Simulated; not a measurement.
**Single-point calculation of Bi**

The run: single-point calculation of Bi (I4/mcm, 4 atoms in the cell). Method and program: DFT r2SCAN, scalar-relativistic, plane waves, PAW, no spin polarisation.

The structure derives from a Materials Project entry. It belongs to a series of runs on one base structure; here: structure listed in a database for this formula (I4/mcm, No. 140). Figures and captions count atoms from 1; the log counts them from 0 in places.

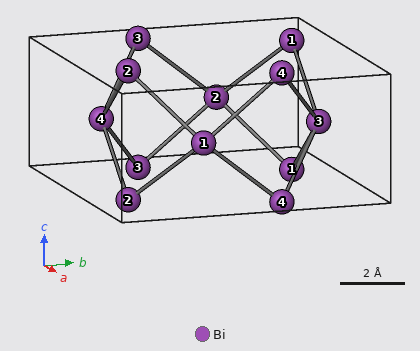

Fig. 1: The structure (ball-and-stick view of the cell 2 times as large as that of the calculation, set on its symmetry axes, seen slightly off an axis; atoms are numbered from 1 in the order of the input).

### Key numbers

| quantity | value |
| --- | --- |
| outcome | converged |
| space group (tolerance 0.01 Å) | I4/mcm (140) |
| electrons treated | 60 |
| free energy | −49643.1346 eV |
| Fermi energy | 7.854 eV |
| gap on the k-point mesh | none (metallic) |
| pressure | −0.64 GPa |
| largest force (length of the vector) | 0.175 eV/Å |
| hardware | 4 threads of an x86-64 CPU, shared host |
| wall time | 6.7 s (CPU time 22 s) |
| peak memory | 1.2 GiB |

Spin–orbit coupling is left out, which matters for Bi.

### Input
```yaml
crystal:
  lattice:
    - [-4.449748, 4.449748, 2.065632]
    - [4.449748, -4.449748, 2.065632]
    - [4.449748, 4.449748, -2.065632]
  atoms:
    - { symbol: Bi, position: [0.8543445, 0.3543445, 0.208689] }
    - { symbol: Bi, position: [0.1456555, 0.6456555, 0.791311] }
    - { symbol: Bi, position: [0.3543445, 0.1456555, 0.5] }
    - { symbol: Bi, position: [0.6456555, 0.8543445, 0.5] }
basis:
  ecutwfc: 500
kpoints:
  mp_grid: { grid: [6, 6, 6] }
hamiltonian:
  xc: r2scan
scf:
  occupations: { method: gaussian, width: 0.1 }
  lower_state_search: "off"
output:
  forces: true
  stress: true
  eigenvalues: true
```

### The program's output
```
Engine: dft, x86_64-unknown-linux-gnu
Pseudopotentials: kind: paw
Pseudopotential: Bi, paw, valence charge 15, recommended cutoff 500 eV (meta_gga), Bi.paw
Functional definition: r2SCAN
  parameter k0 = 0.174
  parameter k1 = 0.065
  parameter a1 = 4.9479
  exchange = r2scan_x(k0 = k0, k1 = k1, a1 = a1)
  correlation = r2scan_c
Crystal: 4 atoms, lattice volume = 163.600 Å³
Basis set: ecut = 500 eV, 4131 PW (Γ), exchange–correlation on 200×200×200 points (64 copies of the dense FFT grid, shifted against one another)
Bands: 36, of which v1, the nominal top of the filled ones, is band 30 counted from 1 (29 counted from 0)
Symmetry: 16 space group operations
Space group: I4/mcm (ITA 140), of the structure as read, at distance tolerance 5.5e-5 Å
k-points: 30 of 216
Non-local potential: Bi, projectors of the file, l = 0: 2, l = 1: 2, l = 2: 2, l = 3: 2
PAW form: soft (Blöchl's): semilocal exchange-correlation on the pseudo side does not see the compensation charge
PAW frozen core: Bi, regenerated for the run's functional (the file was generated under x = pbe(κ = 0.804, μ = 0.2195149727645171), c = pbe(β = 0.06672455060314922))
PAW one-centre angular grid: Bi, 590 points (default); XC on 160 Gauss nodes
Initial density: superposition of atomic densities (neutral atoms: chi_scale 0, normalization atom), corrected by the library's trained network
Initial wavefunctions: pseudopotential atomic-orbital guess
Functional: x = r2scan, c = r2scan; τ floored in thin density (d = 2e-4 eV/Å³)
SCF iter   1: F=-49643.127508 eV  HF=-49643.107228 eV  |F-HF|=2.03e-2  |Δ(HF+E_count)|=         —  Δρ=3.07e-3  dr2=1.24e-2  dr2_τ=1.17e-3  ethr=1.77e-3  ⟨swp⟩=6.5  Hψ=4372  notcnv=0
preconditioner: auto → LDOS  [metal: Δε(μ)=0.037 eV  Ē_g=19.986 eV  σ=0.100 eV  W_gap=0.21  n_scr=44 (ndim 8)  ℏωp=22.5 eV  f_vac=0.148  D(μ)=2.61/eV (n_scr^D=16)  β→1.0]
SCF iter   2: F=-49643.132893 eV  HF=-49643.134784 eV  |F-HF|=1.89e-3  |Δ(HF+E_count)|=   2.76e-2  Δρ=1.55e-3  dr2=3.59e-3  dr2_τ=4.32e-5  ethr=2.07e-5  ⟨swp⟩=2.2  Hψ=2495  notcnv=0  defer=30
SCF iter   3: F=-49643.134389 eV  HF=-49643.134313 eV  |F-HF|=7.55e-5  |Δ(HF+E_count)|=   4.71e-4  Δρ=5.07e-4  dr2=4.61e-4  dr2_τ=9.15e-6  ethr=5.98e-6  ⟨swp⟩=2.0  Hψ=2076  notcnv=0  defer=30
SCF iter   4: F=-49643.134523 eV  HF=-49643.134566 eV  |F-HF|=4.24e-5  |Δ(HF+E_count)|=   2.52e-4  Δρ=1.84e-4  dr2=7.64e-5  dr2_τ=1.74e-6  ethr=7.68e-7  ⟨swp⟩=2.0  Hψ=2078  notcnv=0  defer=30
SCF iter   5: F=-49643.134616 eV  HF=-49643.134615 eV  |F-HF|=1.09e-6  |Δ(HF+E_count)|=   4.91e-5  Δρ=3.14e-5  dr2=9.73e-7  dr2_τ=7.41e-8  ethr=1.27e-7  ⟨swp⟩=2.0  Hψ=1956  notcnv=0  defer=30
SCF iter   6: F=-49643.134616 eV  HF=-49643.134616 eV  |F-HF|=8.62e-8  |Δ(HF+E_count)|=   1.30e-6  Δρ=7.76e-6  dr2=1.01e-7  dr2_τ=3.10e-9  ethr=1.67e-10  ⟨swp⟩=9.9  Hψ=5345  notcnv=0
SCF iter   7: F=-49643.134616 eV  HF=-49643.134616 eV  |F-HF|=1.40e-9  |Δ(HF+E_count)|=   1.14e-7  Δρ=1.47e-6  dr2=5.02e-9  dr2_τ=1.68e-10  ethr=1.67e-10  ⟨swp⟩=5.1  Hψ=3535  notcnv=0
SCF 1 converged in 7 iterations: F = -49643.134616 eV  dr2 = 5.02e-9
  greatest PAW one-centre occupation: 0.986 electrons in one spin orbital (limit 2), on the Bi atom at site 1 (counted from 0), in its partial waves of l = 2
SCF converged after 7 iterations
Free energy (F): -49643.134616 eV
Harris-Foulkes:  -49643.134616 eV  (|F-HF|=1.40e-9)
Internal energy: -49643.121071 eV  (E = F + TS)
E sigma→0 (E₀):  -49643.127843 eV
Entropy (-TS):   -0.013546 eV (-3.386 meV/atom)
Fermi energy:    7.853510 eV
--- Per-component energies (eV) ---
  E_band       = -593.169635
  E_kinetic    = 1202.640068
  E_local      = -7451.628945  (includes V_loc(G=0)·N_el)
  E_nonlocal   = 2243.932591
  E_hartree    = 2587.381402
  E_xc         = -560.861363
  E_vxc        = -623.243017  (∫ρ·V_xc dr)
  E_paw        = -42754.915539  (= ΣΔE_a)
  E_vpaw       = -1183.462900  (= ΣTr[D̂ρ^β])
  E_aug_tail   = -0.001109  (compensation charges beyond the density's cutoff)
  E_vtau       = 43.834117  (kinetic-family band-sum trace: ∫τ·v_τ [+ j·A + Jᵃ·Aᵃ] dr)
  E_ewald      = -4913.170365
  E_core_change = 3.502189  (= ΣΔE_core)
  E_smearing   = -0.013546  (= −TS)
  E_closure    = -0.000000  (closes the sum)
  Σ components = -49643.134616   (vs F -49643.134616, Δ=0.00e0)
--- Forces (eV/Å), atoms counted from 1 ---
  atom   1  Bi     0.12353750     0.12353750    -0.00000000
  atom   2  Bi    -0.12353750    -0.12353750    -0.00000000
  atom   3  Bi    -0.12353750     0.12353750     0.00000000
  atom   4  Bi     0.12353750    -0.12353750     0.00000000
  max |Σ_I F_I| component: 2.78e-17 eV/Å
--- Stress (GPa, compression-positive) ---
       -0.649626       0.000000       0.000000
        0.000000      -0.649626       0.000000
        0.000000       0.000000      -0.627080
  P = ⅓ Tr σ = -0.6421 GPa (-6.421 kbar)
--- Band table (eV; the first three rows and the last of 30) ---
  k-point 0: bands = ["-15.9653", "-15.9653", "-15.9262", "-15.9125", "-15.9125", "-15.9052", "-15.8862", "-15.8849", "-15.8399", "-15.8086", "-15.8081", "-15.8081", "-15.7726", "-15.7615", "-15.7615", "-15.7507", "-15.7507", "-15.7202", "-15.7129", "-15.6645", "-5.8152", "-2.8486", "-2.4477", "-2.4477", "3.1894", "5.8548", "6.5121", "6.5121", "7.1143", "7.4754", "7.6848", "7.6848", "10.9709", "10.9709", "11.0860", "11.6343"]
  k-point 1: bands = ["-15.9755", "-15.9667", "-15.9232", "-15.9218", "-15.9100", "-15.8965", "-15.8835", "-15.8775", "-15.8471", "-15.8109", "-15.8052", "-15.7999", "-15.7745", "-15.7670", "-15.7549", "-15.7507", "-15.7498", "-15.7239", "-15.7089", "-15.6694", "-5.7411", "-3.3145", "-2.4402", "-2.0995", "3.4598", "5.4312", "6.3172", "6.7289", "7.0167", "7.5563", "7.6807", "8.2704", "10.5344", "10.9175", "11.6739", "11.7941"]
  k-point 2: bands = ["-15.9914", "-15.9690", "-15.9310", "-15.9174", "-15.9041", "-15.8879", "-15.8813", "-15.8653", "-15.8586", "-15.8156", "-15.8007", "-15.7856", "-15.7768", "-15.7755", "-15.7503", "-15.7496", "-15.7374", "-15.7331", "-15.7027", "-15.6829", "-5.5539", "-3.8840", "-2.4251", "-1.8037", "4.1413", "5.0000", "5.9047", "6.3719", "7.6086", "7.6089", "7.6726", "9.1848", "10.0521", "10.9158", "11.8077", "12.0446"]
  k-point 29: bands = ["-16.0512", "-15.9503", "-15.9013", "-15.8894", "-15.8808", "-15.8767", "-15.8767", "-15.8608", "-15.8608", "-15.8396", "-15.8165", "-15.8165", "-15.7833", "-15.7679", "-15.7557", "-15.7557", "-15.7349", "-15.7039", "-15.7039", "-15.6886", "-4.8046", "-4.1338", "-4.1338", "-0.5320", "4.0068", "5.7197", "6.1088", "6.1088", "7.0506", "9.2272", "9.2272", "9.5034", "9.7394", "9.8101", "9.8101", "10.9043"]
```

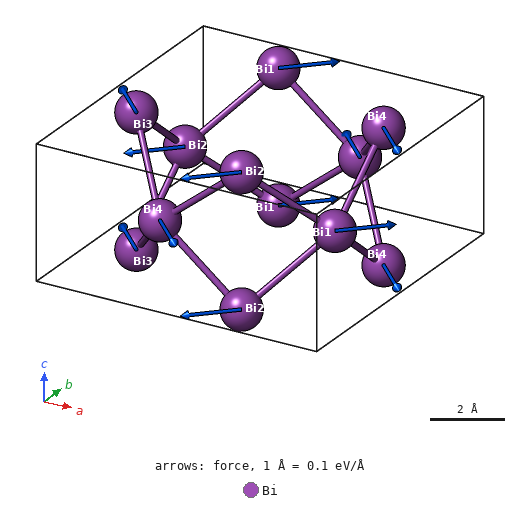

Fig. 2: Forces on the atoms as blue arrows (ball-and-stick view of the cell 2 times as large as that of the calculation, set on its symmetry axes, seen at an oblique angle; atoms are numbered from 1 in the order of the input). The largest act on all 4 Bi atoms (0.17 eV/Å). The geometry is not a stationary point of this energy.
